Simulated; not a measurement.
# AlPH (doublet): one geometry, many settings at distance Al1–H3 = 2.905 Å

What do other methods and options give for AlPH (doublet) at this geometry, and how long do they take?

Program: an electronic-structure code, Gaussian basis. Level of theory: the settings change from run to run. These are calculated values, not measurements.

18 further runs of the same task are left out: 1 for a known fault of the program, 15 that didn't finish, 2 set aside as unsound or not needed.

## Step 1: The system

The geometry derives from a PBE0/def2-TZVP stationary point (not a proven minimum). One bond is set to the value named and the two fragments are kept rigid.

3 atoms, charge 0, spin multiplicity 2.

Atoms are counted from 1 here; the program's logs count them from 0.

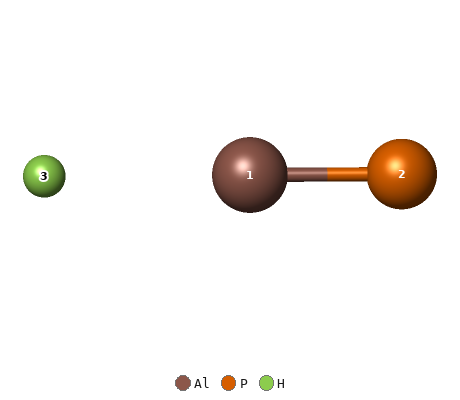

The structure; aluminium brown, phosphorus orange, hydrogen green; atoms are numbered from 1 in the order of the file.

## Step 2: BCCD(T) on ROHF/STO-3G

Input file in.yaml:

```yaml
crystal:
  periodic: [false, false, false]
  atoms:
    - {symbol: Al, position_ang: [0.000000, 0.000000, -0.253600]}
    - {symbol: P, position_ang: [0.000000, 0.000000, -2.397800]}
    - {symbol: H, position_ang: [0.000000, 0.000000, 2.651400]}
basis:
  gaussian: {orbitals: STO-3G}
magnetization: {spin_polarized: false, initial_magnetization: 1}
correlation: {method: bccd_t, electrons: outside_noble_gas}
```

Started as:

```console
$ dft run in.yaml --threads 1 --pin off --events-out ev --progress --plain --max-ram 2393MiB
```

What it wrote, cut to the lines that bear on the results:

```text
Functional definition: HF
  name "HF"
  cite "Fock, Z. Phys. 61, 126 (1930) doi:10.1007/BF01340294"
  parent pbe
[...]
198 factors; integrals over basis functions are off by at most 2.3e-5 eV
[...]
mean field -15679.19988926 eV, -576.1999681871 hartree, gradient 1.5e-6 eV, S^2 0.750000; 11 other end points of the search recorded, 0 dependent functions left out
[...]
determinant -15679.19988926 eV, -576.1999681871 hartree, with singles and doubles -15680.92639905 eV, -576.2634162514 hartree
determinant -15677.77588171 eV, -576.1476368748 hartree, with singles and doubles -15680.93555792 eV, -576.2637528338 hartree
determinant -15677.34013095 eV, -576.1316233297 hartree, with singles and doubles -15681.62966002 eV, -576.2892606155 hartree
determinant -15673.46320680 eV, -575.9891489950 hartree, with singles and doubles -15678.89356524 eV, -576.1887109868 hartree
determinant -15677.34013095 eV, -576.1316233297 hartree, with singles and doubles -15682.29186183 eV, -576.3135960832 hartree
[...]
unrestricted determinant -15681.41269736 eV, -576.2812873847 hartree, S^2 1.7558
10 core orbitals not correlated: weight in the atoms' cores, before any rotation towards them, 1.000 or more for the frozen orbitals, at most 0.000 for the correlated occupied ones
reference -15677.34013095 eV, -576.1316233297 hartree; 5, 4 occupied and 4, 5 virtual orbitals, 198 factors
second order -3.10114279 eV of doubles, -0.01155240 eV of singles
cycle   1  -5.24367616 eV  change   -2.9e-1 eV  update   9.5e-2
[...]
cycle  29  -4.99953489 eV  change   -6.5e-8 eV  update   1.4e-6
perturbative correction -0.16753038 eV, -0.0061566278 hartree
WARN: the results are in doubt because among natural orbitals full CI differs from the method by -0.105 eV
Total energy: -15682.50719622 eV, -576.3215094758 hartree
In doubt: among natural orbitals full CI differs from the method by -0.105 eV
```

Run time: 1.3 s. Hardware: 1 thread of Arm Neoverse V2, shared host.

From the report: correlation -5.1671 eV; largest double amplitude 0.15. The program marks this result as in doubt; its last lines say why.

## Step 3: CCSD on ROHF/6-31G

in.yaml, as its differences from that of step 2:

```diff
@@ -7,4 +7,5 @@
 basis:
-  gaussian: {orbitals: STO-3G}
+  gaussian: {orbitals: 6-31G}
 magnetization: {spin_polarized: false, initial_magnetization: 1}
-correlation: {method: bccd_t, electrons: outside_noble_gas}
+correlation: {method: ccsd, electrons: all}
+scf: {lower_state_search: off}
```

Same command.

What it wrote, cut to the lines that bear on the results:

```text
Functional definition: HF
  name "HF"
  cite "Fock, Z. Phys. 61, 126 (1930) doi:10.1007/BF01340294"
  parent pbe
[...]
310 factors; integrals over basis functions are off by at most 1.3e-4 eV
[...]
mean field -15863.75523466 eV, -582.9822520344 hartree, gradient 5.8e-6 eV, S^2 0.750000; 0 other end points of the search recorded, 0 dependent functions left out
reference -15863.75523466 eV, -582.9822520344 hartree; 15, 14 occupied and 13, 14 virtual orbitals, 310 factors
second order -2.86946278 eV of doubles, -0.01001678 eV of singles
cycle   1  -3.31913866 eV  change   -4.5e-1 eV  update   1.5e-1
[...]
cycle  19  -4.01429588 eV  change   -4.5e-6 eV  update   1.7e-5
WARN: these amplitudes may be one of several solutions (largest doubles amplitude 0.39, level shift 0.05 eV)
Total energy: -15867.76953054 eV, -583.1297746868 hartree
Checks for a lower state left out: stability, starts, cluster_reference, orbital_swaps, neighbouring_geometries, increment
```

Run time: 0.57 s. Hardware: 1 thread of Arm Neoverse V2, shared host.

From the report: correlation -4.0143 eV; T1 0.037; largest double amplitude 0.39. The report flags that the cluster equations may have other roots.

## Step 4: CASSCF(9,6)/6-31G

in.yaml, as its differences from that of step 3:

```diff
@@ -7,5 +7,5 @@
 basis:
-  gaussian: {orbitals: 6-31G}
+  gaussian: {orbitals: 6-31G, point_charges: [{charge: -0.50, position_ang: [4.603, 0.887, -0.952]}]}
 magnetization: {spin_polarized: false, initial_magnetization: 1}
-correlation: {method: ccsd, electrons: all}
-scf: {lower_state_search: off}
+correlation: {active_space: {window: {electrons: 9, orbitals: 6}, states: [{multiplicity: 2, weights: [0.5, 1, 0.5, 1]}]}}
+scf: {lower_state_search: light}
```

The command is unchanged.

What it wrote, cut to the lines that bear on the results:

```text
Functional definition: HF
  name "HF"
  cite "Fock, Z. Phys. 61, 126 (1930) doi:10.1007/BF01340294"
  parent pbe
[...]
546 factors; integrals over basis functions are off by at most 6.9e-8 eV
[...]
mean field -15863.90033626 eV, -582.9875844197 hartree, gradient 2.2e-6 eV, S^2 0.750000; 10 other end points of the search recorded, 0 dependent functions left out
reference -15863.90033626 eV, -582.9875844197 hartree; 15, 14 occupied and 13, 14 virtual orbitals, 546 factors
state -15865.39644983 eV, -583.0425655792 hartree
state -15865.28266672 eV, -583.0383841273 hartree
state -15864.48187469 eV, -583.0089555629 hartree
state -15864.24937258 eV, -583.0004112680 hartree
Total energy: -15864.82373386 eV, -583.0215186555 hartree
```

Run time: 0.93 s. Hardware: 1 thread of Arm Neoverse V2, shared host.

From the report: 90 determinants; active occupations (of the averaged states) 2.00, 1.99, 1.51, 1.50, 1.28, 0.73.

## Step 5: CCSD(T) on UHF/6-31G

Input file in.yaml:

```yaml
crystal:
  periodic: [false, false, false]
  atoms:
    - {symbol: Al, position_ang: [0.000000, 0.000000, -0.253600]}
    - {symbol: P, position_ang: [0.000000, 0.000000, -2.397800]}
    - {symbol: H, position_ang: [0.000000, 0.000000, 2.651400]}
basis:
  gaussian: {orbitals: 6-31G}
magnetization: {spin_polarized: true, initial_magnetization: 1}
correlation: {method: ccsd_t, electrons: outside_noble_gas}
scf: {lower_state_search: off}
```

The command is unchanged.

What it wrote, cut to the lines that bear on the results:

```text
Functional definition: HF
  name "HF"
  cite "Fock, Z. Phys. 61, 126 (1930) doi:10.1007/BF01340294"
  parent pbe
[...]
310 factors; integrals over basis functions are off by at most 1.3e-4 eV
[...]
mean field -15863.80042753 eV, -582.9839128416 hartree, gradient 8.3e-7 eV, S^2 0.859415; 0 other end points of the search recorded, 0 dependent functions left out
10 core orbitals not correlated: weight in the atoms' cores, before any rotation towards them, 1.000 or more for the frozen orbitals, at most 0.000 for the correlated occupied ones
reference -15863.80042753 eV, -582.9839128416 hartree; 5, 4 occupied and 13, 14 virtual orbitals, 310 factors
second order -2.58941184 eV of doubles, -0.00000000 eV of singles
cycle   1  -3.04732303 eV  change   -5.3e-1 eV  update   1.4e-1
[...]
cycle  22  -3.79997525 eV  change   -4.3e-6 eV  update   4.7e-6
perturbative correction -0.23052564 eV, -0.0084716609 hartree
WARN: these amplitudes may be one of several solutions (largest doubles amplitude 0.39, level shift 0.38 eV)
Total energy: -15867.83092842 eV, -583.1320310172 hartree
Checks for a lower state left out: stability, starts, cluster_reference, orbital_swaps, neighbouring_geometries, increment
```

Wall time 0.36 s (1 thread of Arm Neoverse V2, shared host).

From the report: ⟨S²⟩ of the determinant 0.859 (pure doublet: 0.75); correlation -4.0305 eV; T1 0.069; largest double amplitude 0.39. The report flags that the cluster equations may have other roots.

## Step 6: CASCI(5,3)/6-31G

Input file in.yaml:

```yaml
crystal:
  periodic: [false, false, false]
  atoms:
    - {symbol: Al, position_ang: [0.000000, 0.000000, -0.253600]}
    - {symbol: P, position_ang: [0.000000, 0.000000, -2.397800]}
    - {symbol: H, position_ang: [0.000000, 0.000000, 2.651400]}
basis:
  gaussian: {orbitals: 6-31G}
magnetization: {spin_polarized: false, initial_magnetization: 1}
hamiltonian: {pseudopotentials: {relativity: none}}
correlation: {active_space: {window: {electrons: 5, orbitals: 3}, fixed_orbitals: true}}
```

Launched as before.

What it wrote:

```text
Functional definition: HF
  name "HF"
  cite "Fock, Z. Phys. 61, 126 (1930) doi:10.1007/BF01340294"
  parent pbe
  exchange = exact_x
  correlation = 0
310 factors; integrals over basis functions are off by at most 1.3e-4 eV
mean field evaluation 1: about -15862.9516 eV, gradient 1.0e1 eV
mean field evaluation 2: about -15862.9539 eV, gradient 1.0e1 eV
mean field evaluation 4: about -15863.7195 eV, gradient 1.9e0 eV
mean field evaluation 8: about -15863.7552 eV, gradient 2.9e-3 eV
mean field evaluation 16: about -15863.4160 eV, gradient 2.4e-1 eV
mean field evaluation 32: about -15862.1287 eV, gradient 6.4e0 eV
mean field evaluation 64: about -15863.4471 eV, gradient 1.6e0 eV
mean field evaluation 96: about -15862.9988 eV, gradient 5.2e0 eV
mean field -15863.75523466 eV, -582.9822520344 hartree, gradient 5.8e-6 eV, S^2 0.750000; 10 other end points of the search recorded, 0 dependent functions left out
reference -15863.75523466 eV, -582.9822520344 hartree; 15, 14 occupied and 13, 14 virtual orbitals, 310 factors
state -15863.75523466 eV, -582.9822520344 hartree
Total energy: -15863.75523466 eV, -582.9822520344 hartree
```

Run time: 0.45 s. Hardware: 1 thread of Arm Neoverse V2, shared host.

From the report: 1 determinant; active occupations 2.00, 2.00, 1.00. With so small a space the active step adds no correlation: the energy is the mean field's.

## Step 7: BCCD(T) on ROHF/def2-mTZVP

Input file in.yaml:

```yaml
crystal:
  periodic: [false, false, false]
  atoms:
    - {symbol: Al, position_ang: [0.000000, 0.000000, -0.253600]}
    - {symbol: P, position_ang: [0.000000, 0.000000, -2.397800]}
    - {symbol: H, position_ang: [0.000000, 0.000000, 2.651400]}
basis:
  gaussian: {orbitals: def2-mTZVP}
magnetization: {spin_polarized: false, initial_magnetization: 1}
correlation: {method: bccd_t, electrons: outside_noble_gas, diis_vectors: 1}
scf: {lower_state_search: full}
```

Same command.

What it wrote, cut to the lines that bear on the results:

```text
Functional definition: HF
  name "HF"
  cite "Fock, Z. Phys. 61, 126 (1930) doi:10.1007/BF01340294"
  parent pbe
[...]
402 factors; integrals over basis functions are off by at most 1.3e-3 eV
[...]
mean field -15865.47530486 eV, -583.0454634483 hartree, gradient 1.9e-6 eV, S^2 0.750000; 17 other end points of the search recorded, 0 dependent functions left out
[...]
determinant -15865.47530486 eV, -583.0454634483 hartree, with singles and doubles -15871.01025261 eV, -583.2488690264 hartree
determinant -15865.18650963 eV, -583.0348504191 hartree, with singles and doubles -15869.92818889 eV, -583.2091039179 hartree
determinant -15865.09375555 eV, -583.0314417697 hartree, with singles and doubles -15869.43456009 eV, -583.1909633943 hartree
determinant -15864.99914042 eV, -583.0279647276 hartree, with singles and doubles -15870.18149380 eV, -583.2184127019 hartree
determinant -15864.52269026 eV, -583.0104555075 hartree, with singles and doubles -15870.78865336 eV, -583.2407254041 hartree
determinant -15865.47530486 eV, -583.0454634483 hartree, with singles and doubles -15871.01771231 eV, -583.2491431651 hartree
determinant -15864.52269026 eV, -583.0104555075 hartree, with singles and doubles -15871.03217167 eV, -583.2496745370 hartree
unrestricted determinant -15867.00856250 eV, -583.1018096272 hartree, S^2 1.9477
10 core orbitals not correlated: weight in the atoms' cores, before any rotation towards them, 1.000 or more for the frozen orbitals, at most 0.000 for the correlated occupied ones
reference -15865.47530486 eV, -583.0454634483 hartree; 5, 4 occupied and 32, 33 virtual orbitals, 402 factors
second order -4.23348404 eV of doubles, -0.04675322 eV of singles
cycle   1  -5.53499951 eV  change    7.4e-3 eV  update   5.6e-2
[...]
cycle 117  -5.59171135 eV  change    2.0e-6 eV  update   4.0e-6
perturbative correction -0.28900748 eV, -0.0106208291 hartree
Total energy: -15871.35602369 eV, -583.2615758793 hartree
```

It took 10 s on 1 thread of Arm Neoverse V2, shared host.

From the report: correlation -5.8807 eV; largest double amplitude 0.18.

## Step 8: HF/def2-SVPD

Input file in.yaml:

```yaml
crystal:
  periodic: [false, false, false]
  atoms:
    - {symbol: Al, position_ang: [0.000000, 0.000000, -0.253600]}
    - {symbol: P, position_ang: [0.000000, 0.000000, -2.397800]}
    - {symbol: H, position_ang: [0.000000, 0.000000, 2.651400]}
basis:
  gaussian: {orbitals: def2-SVPD, point_charges: [{charge: -0.50, position_ang: [4.505, -0.085, 0.481]}]}
magnetization: {spin_polarized: true, initial_magnetization: 1}
hamiltonian: {xc: hf, pseudopotentials: {relativity: scalar}}
scf: {lower_state_search: light}
output: {orbitals: {seedname: orbitals}}
```

Launched as before.

What it wrote, cut to the lines that bear on the results:

```text
Functional definition: HF
  name "HF"
  cite "Fock, Z. Phys. 61, 126 (1930) doi:10.1007/BF01340294"
  parent pbe
[...]
506 factors; integrals over basis functions are off by at most 7.8e-4 eV
[...]
mean field -15892.84555698 eV, -584.0513016612 hartree, gradient 7.7e-6 eV, S^2 1.923468; 8 other end points of the search recorded, 0 dependent functions left out
reference -15892.84555698 eV, -584.0513016612 hartree; 15, 14 occupied and 41, 42 virtual orbitals, 506 factors
Total energy: -15892.84555698 eV, -584.0513016612 hartree
Relativity: scalar
```

It took 4.2 s on 1 thread of Arm Neoverse V2, shared host.

From the report: ⟨S²⟩ of the determinant 1.923 (pure doublet: 0.75). The determinant is far from a pure spin state, so its energy mixes those of several spin states (harmless only where they are near-degenerate, as at dissociation).

## Step 9: CCSD on UHF/cc-pVDZ

Input file in.yaml:

```yaml
crystal:
  periodic: [false, false, false]
  atoms:
    - {symbol: Al, position_ang: [0.000000, 0.000000, -0.253600]}
    - {symbol: P, position_ang: [0.000000, 0.000000, -2.397800]}
    - {symbol: H, position_ang: [0.000000, 0.000000, 2.651400]}
basis:
  gaussian: {orbitals: cc-pVDZ}
magnetization: {spin_polarized: true, initial_magnetization: 1}
correlation: {method: ccsd, electrons: outside_noble_gas}
```

Launched as before.

What it wrote, cut to the lines that bear on the results:

```text
Functional definition: HF
  name "HF"
  cite "Fock, Z. Phys. 61, 126 (1930) doi:10.1007/BF01340294"
  parent pbe
[...]
416 factors; integrals over basis functions are off by at most 7.5e-4 eV
[...]
mean field -15867.06262545 eV, -583.1037964038 hartree, gradient 2.9e-6 eV, S^2 1.912930; 31 other end points of the search recorded, 0 dependent functions left out
determinant -15867.06262545 eV, -583.1037964038 hartree, with singles and doubles -15871.28212724 eV, -583.2588602347 hartree
determinant -15867.02208882 eV, -583.1023067104 hartree, with singles and doubles -15871.41875549 eV, -583.2638812303 hartree
determinant -15866.89993470 eV, -583.0978176291 hartree, with singles and doubles -15871.24016675 eV, -583.2573182151 hartree
determinant -15866.84986392 eV, -583.0959775618 hartree, with singles and doubles -15870.93946284 eV, -583.2462675503 hartree
[...]
determinant -15866.89993470 eV, -583.0978176291 hartree, with singles and doubles -15871.33308099 eV, -583.2607327504 hartree
determinant -15866.84986392 eV, -583.0959775618 hartree, with singles and doubles -15870.94039358 eV, -583.2463017542 hartree
determinant -15865.69067236 eV, -583.0533780580 hartree, with singles and doubles -15871.41012649 eV, -583.2635641202 hartree
10 core orbitals not correlated: weight in the atoms' cores, before any rotation towards them, 1.000 or more for the frozen orbitals, at most 0.000 for the correlated occupied ones
reference -15867.02208882 eV, -583.1023067104 hartree; 5, 4 occupied and 26, 27 virtual orbitals, 416 factors
second order -3.60132548 eV of doubles, -0.00000000 eV of singles
cycle   1  -4.45054740 eV  change   -2.0e-6 eV  update   5.2e-6
WARN: the results are in doubt because among natural orbitals full CI differs from the method by -0.149 eV
Total energy: -15871.47263622 eV, -583.2658613106 hartree
In doubt: among natural orbitals full CI differs from the method by -0.149 eV
```

It took 12 s on 1 thread of Arm Neoverse V2, shared host.

From the report: ⟨S²⟩ of the determinant 1.690 (pure doublet: 0.75); correlation -4.4505 eV; T1 0.049; largest double amplitude 0.18. The determinant is far from a pure spin state, so its energy mixes those of several spin states (harmless only where they are near-degenerate, as at dissociation). Mind the lines of doubt at the end of the log.

## Step 10: The runs in one table

Where basis and cores are those of an earlier FCI/6-31G run (-15867.9119 eV), and the state is the same kind, the miss against it is given. † marks a result that the program doubts.

| level | correlated | functions | energy (eV) | from FCI (meV) | time |
| --- | --- | --- | --- | --- | --- |
| BCCD(T) on ROHF/STO-3G † | outside noble gas | 19 | -15682.5072 |  | 1.3 s |
| CCSD on ROHF/6-31G † | all | 28 | -15867.7695 |  | 0.57 s |
| CASSCF(9,6)/6-31G (mean of several states, beside a point charge) |  | 28 | -15864.8237 |  | 0.93 s |
| CCSD(T) on UHF/6-31G † | outside noble gas | 28 | -15867.8309 | 81.0 | 0.36 s |
| CASCI(5,3)/6-31G |  | 28 | -15863.7552 |  | 0.45 s |
| BCCD(T) on ROHF/def2-mTZVP | outside noble gas | 47 | -15871.3560 |  | 10 s |
| HF/def2-SVPD (beside a point charge, relativity set) |  | 56 | -15892.8456 |  | 4.2 s |
| CCSD on UHF/cc-pVDZ † | outside noble gas | 41 | -15871.4726 |  | 12 s |

## Step 11: What came out

```
quantity                           value
    runs                               8
quickest  CCSD(T) on UHF/6-31G †, 0.36 s
 slowest     CCSD on UHF/cc-pVDZ †, 12 s
```

Total energies in different bases, with other cores or another treatment of relativity can't be set against each other. CCSD on UHF/cc-pVDZ † took 32 times as long as CCSD(T) on UHF/6-31G †; the jobs differ in more than the method.
